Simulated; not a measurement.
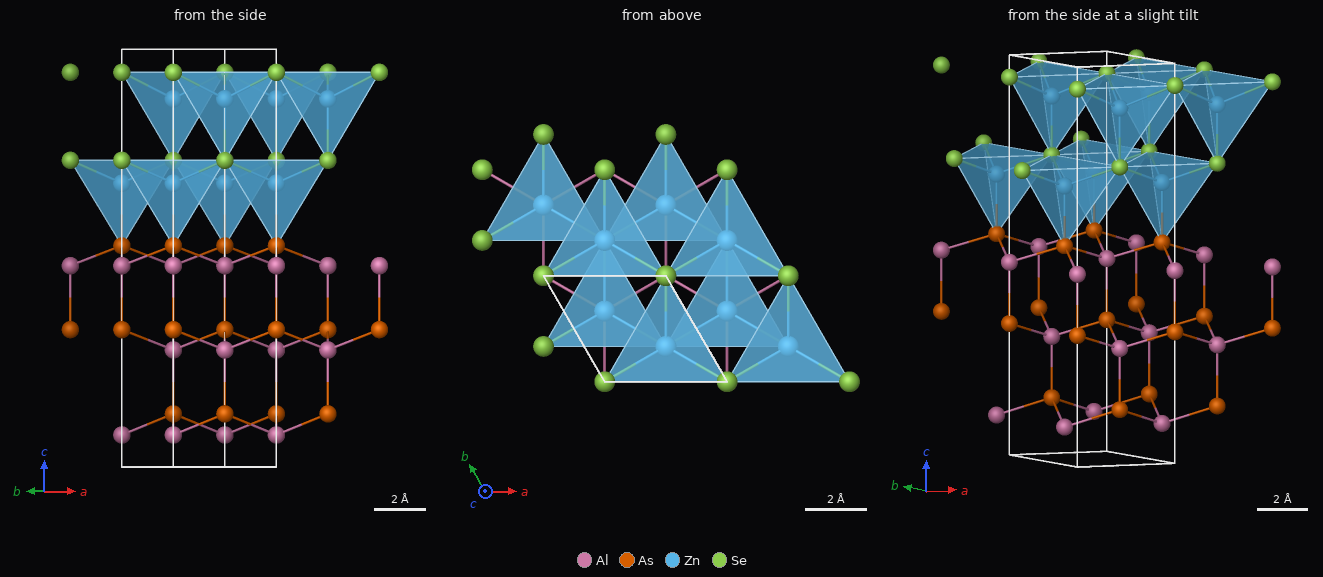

A polyhedral picture of a periodic stack of two materials, seen from the side, from above and from the side at a slight tilt; the box is the simulation cell in a reduced setting, and 2×2 cells are drawn in the plane (a layer on the cell's face shows at both ends).

Question: Name the layers and the planes on which they meet.

Answer: AlAs (1 1 1) (F-43m, 6 atoms) and ZnSe (1 1 1) (F-43m, 4 atoms).

Question: Give the in-plane cell and the period of the stack.

Answer: The in-plane vectors are 4.05 and 4.05 Å long, those of AlAs, to which ZnSe is strained; the stack repeats after 16.4 Å.

The atoms and the stacking vector were relaxed with DFT PBE, scalar-relativistic, plane waves, PAW, the in-plane cell held. The two parents, named as they started, are listed structures, not always the stable forms, and thin layers can change their stacking on relaxation.

Cost: the PBE cell relaxation behind this (10 atoms in its input) took 88 s (wall time) on 4 threads of Arm Neoverse V2, with a peak memory of 0.83 GiB. The host was shared with other jobs. The program was a development build.
